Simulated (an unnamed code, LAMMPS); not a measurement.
# Which site? N in place of O in glassy 52SiO2-24B2O3-12Na2O-12CaO (mol %) (84 atoms): runs compared

At which site of glassy 52SiO2-24B2O3-12Na2O-12CaO (mol %) (84 atoms) does N in place of O cost least, and what about the site decides it?

Computed with the unnamed code: Kohn-Sham DFT, PBE, PAW (set soft_2), plane waves.

## 1. The cell as built

The cell holds 84 atoms: 13 Si, 12 B, 6 Na, 3 Ca and 50 O. Its edges and angles: a = 9.836 Å, b = 9.836 Å, c = 9.836 Å, α = 90.0°, β = 90.0°, γ = 90.0°. 84 atoms (13 Si, 12 B, 6 Na, 3 Ca, 50 O) placed at random at 2.3 g/cm³, melted at 3000 K for 20 ps at fixed volume with the Buckingham and Coulomb pair potential of Guillot and Sator (Geochim. Cosmochim. Acta 71, 1249 (2007)) with the boron terms of Wang et al. (J. Non-Cryst. Solids 498, 294 (2018)). Quenched from 3000 K to 300 K at 50 K/ps and fixed volume, held 10 ps at zero pressure.

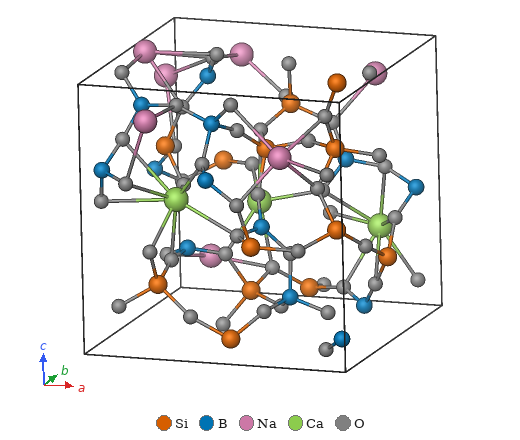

The cell as built. Some periodic images of atoms are drawn too.

What the set-up can't give: The quench rate of 50 K/ps is many orders above laboratory rates, so the cell is likely richer in defects and strain than a real sample. The starting topology of bonds comes from the classical model, and needn't be the one that DFT or experiment would give. Only the Γ point is sampled, in a cell whose shortest periodic width is 10 Å.

## 2. The reference run

The reference is a single point at the end of the relaxation.

Every defect cell starts from the geometry of this run and is relaxed in the fixed cell.

Its input, with most atom lines left out:

```yaml
crystal:
  lattice:
    - [9.83552, 0.0, 0.0]
    - [0.0, 9.83552, 0.0]
    - [0.0, 0.0, 9.83552]
  atoms:
    - { symbol: Si, position: [0.59801, 0.11054, 0.41551] }
    - { symbol: Si, position: [0.54484, 0.78745, 0.76077] }
    - { symbol: Si, position: [0.11021, 0.55974, 0.65812] }
    - { symbol: Si, position: [0.43519, 0.5692, 0.11121] }
    - { symbol: Si, position: [0.87349, 0.26268, 0.46034] }
    - { symbol: Si, position: [0.5081, 0.14269, 0.05915] }
    - { symbol: Si, position: [0.22801, 0.15612, 0.22341] }
    [... atom lines 8 to 84 left out ...]
kpoints:
  mp_grid: { grid: [1, 1, 1] }
hamiltonian:
  xc: pbe
scf:
  occupations: { method: fermi_dirac, width: 0.025 }
output:
  forces: true
  stress: true
  populations: true
  dos:
    method: { smearing: { sigma: 0.08 } }
    de: 0.1
    projected: { site_lists: { B: [B], Ca: [Ca], Na: [Na], O: [O], Si: [Si] } }
  eigenvalues: true
  write_density: true
  write_potential: true
  volumetric_format: npy
  elf: true
```

- free energy per atom: -630.5032 eV/atom
- r.m.s. force component: 0.01198 eV/Å
- pressure: 2.021 GPa

Filled and empty levels are parted by 3.74 eV (at Γ alone); a semilocal functional tends to put such gaps too low. In a disordered cell it changes from sample to sample, and tail or defect levels can set it.

## 3. The runs

Each row is one run, on 4 threads of Arm Neoverse V2, shared host. The free energy is the program's total, comparable only between runs with the same functional, potentials and atoms.

```csv
run,atoms,outcome,"ionic steps, all passes",free energy (eV),time,host memory (GiB)
Single point at the start,84,converged,-,-52955.043,7.2 s,1.2
Relaxation,84,converged,12,-52962.266,74 s,1.2
Single point at the relaxed geometry,84,converged,-,-52962.266,12 s,1.2
"N on a site of O, site O47",84,converged,7,-52776.589,2.4 min,2.0
"N on a site of O, site O58",84,converged,8,-52776.272,2.4 min,2.0
"N on a site of O, site O61",84,converged,11,-52776.596,3.4 min,2.0
"N on a site of O, site O82",84,converged,8,-52776.104,2.7 min,2.0
"N on a site of O, site O45",84,converged,9,-52776.549,3.3 min,2.0
"N on a site of O, site O81",84,converged,12,-52776.654,3.5 min,2.0
```

The surroundings of site O81, the cheapest one, after relaxation, nearest first, numbered as they follow in the input and with coordinates relative to it.

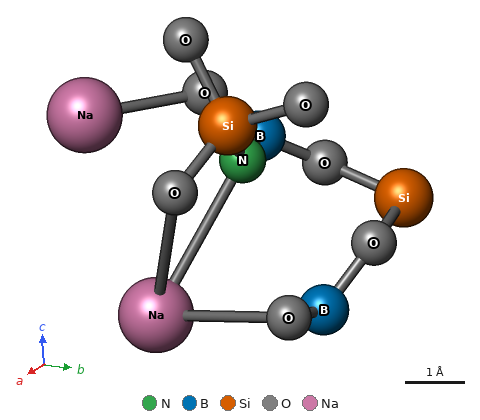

The atoms of the table, within 3.3 Å (arrows a, b, c point along x, y, z); some may hide others.

```csv
atom,x,y,z,distance (Å),bonds,moment (μB)
N81,0.05,-0.23,-0.20,0.30,4,0.33
B20,-1.30,-0.65,-0.28,1.48,3,-0.01
Si7,1.27,0.22,0.89,1.56,4,0.00
O57,-1.56,-1.84,0.26,2.43,4,0.13
O52,-2.29,0.02,-1.01,2.51,3,0.00
O39,-0.55,1.93,-1.63,2.58,3,0.03
O79,1.23,1.78,1.47,2.61,3,0.00
O45,1.13,-0.59,2.29,2.62,3,0.02
O36,2.64,-0.08,0.10,2.65,2,0.01
B22,0.41,1.43,-2.58,2.98,3,0.00
Si10,-2.19,1.61,-1.40,3.05,4,0.00
Na26,0.37,-3.12,0.34,3.15,4,0.00
O47,1.74,1.51,-2.27,3.23,2,0.00
Na29,1.45,-1.28,-2.68,3.31,5,0.00
```

The column of bonds counts only the pairs O-Si within 2.08 Å, O-B within 1.83 Å, O-Na within 2.73 Å, O-Ca within 2.88 Å, Si-N within 2.08 Å, B-N within 1.82 Å, Na-N within 3.15 Å; other neighbours, such as metal atoms beside each other in a compound, aren't counted, and periodic images can show an atom twice.

## 4. The sites compared

All these cells hold the same atoms, so their energies can be compared with no chemical potential.

```csv
site,neighbours,mean distance (Å),atoms within 6 Å,energy over the best site (eV),before relaxation (eV),gain on relaxing (eV),moment (μB)
O81,SiB,1.50,83,0.00,0.03,0.26,1.0
O61,NaSiB,1.82,78,0.06,0.00,0.17,1.0
O47,B2,1.42,84,0.07,0.18,0.34,1.0
O45,CaSi2,1.94,80,0.11,0.10,0.22,1.0
O58,Na3B,2.13,82,0.38,0.32,0.17,1.0
O82,Si2,1.63,81,0.55,0.56,0.24,1.0
```

Neighbours are those of the relaxed host within 2.08 Å (O-Si), 1.83 Å (O-B), 2.77 Å (O-Na), 2.88 Å (O-Ca); other pairs aren't counted.

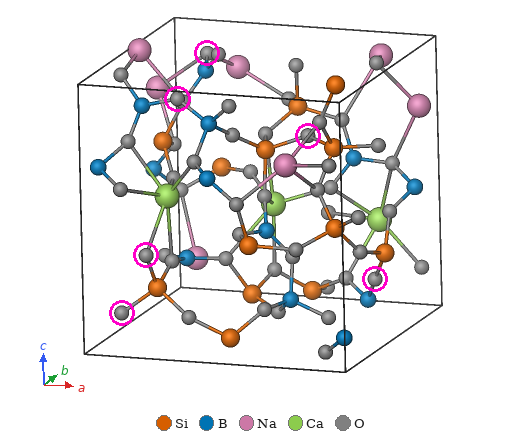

The relaxed cell with the tried sites ringed. Some periodic images of atoms are drawn too.

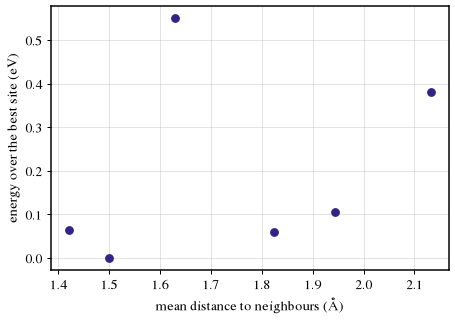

Site energy against the site's surroundings.

## 5. Outcome

The cheapest site is O81 (2 neighbours, SiB); the dearest, O82 (2 neighbours, Si2), costs 0.55 eV more. By coordination the energies over the best site are 0.00 to 0.55 eV with 2 neighbours, 0.06 to 0.11 eV with 3 neighbours and 0.38 eV with 4 neighbours. Relaxation changes the order: the best site before relaxing was O61.

**Limits.** Defects are neutral and interact with their images. The reference ran with fermi-dirac smearing of 0.025 eV, but 6 of the 6 defect cells with fermi-dirac smearing of 0.025 eV, spin polarised. In a disordered cell the relaxation can also rearrange atoms far from the site. In the spin-polarised runs the search for a state of lower energy was switched off. Only 6 of the 50 O sites were tried; unless symmetry makes the others alike to these, a cheaper one may exist. A local or semilocal functional tends to spread out the unpaired spin of such defects. The pressure of 2.0 GPa shows the cell to be compressed for this functional.

The DFT runs together took 19 min of wall time.

[Logs are printed without paths, hosts, clocks, repeated set-up lines and the standing remarks that a program may print on its own settings, such as how far it seeks lower states.]

[Hosts, paths, dates, database ids (printed as entryN), source tags and the programs' standing remarks are cut or masked in the printed files.]
